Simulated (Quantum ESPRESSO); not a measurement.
# How phonons limit the conductivity of Rh

Rh in the cubic space group Fm3̄m; a = 3.755 Å. Computed with LDA in Quantum ESPRESSO: phonons by linear response on 6 × 6 × 6 wavevectors and couplings interpolated to a 24 × 24 × 24 mesh.

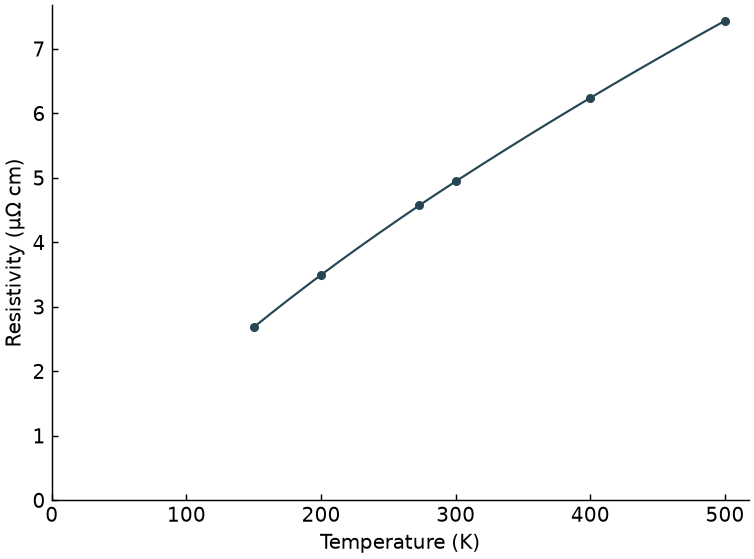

At 300 K scattering by phonons gives 4.95 μΩ cm. Impurities, defects and surfaces, which add to the resistivity of a real sample, are left out.

Measured cost of this study's runs, whether or not they are used above (LDA, Rh, 1 atom, k-mesh 12×12×12, cutoff 1197.3 eV), all on 16 MPI ranks of Arm Neoverse V1, shared host:

| program | run | q-mesh | fine q-mesh | dense mesh | wall time |
| --- | --- | --- | --- | --- | --- |
| Quantum ESPRESSO's pw.x | SCF | – | – | – | 2.1 s |
| Quantum ESPRESSO's ph.x | phonons by linear response | 6×6×6 | – | – | 21 min |
| Quantum ESPRESSO's epw.x | resistivity from the Boltzmann equation | 6×6×6 | 12×12×12 | 24×24×24 | 15 min |

Each time is that of one step. Some steps read the files of earlier runs, which need not all be listed here.

[This study's Quantum ESPRESSO runs used version 7.5.]
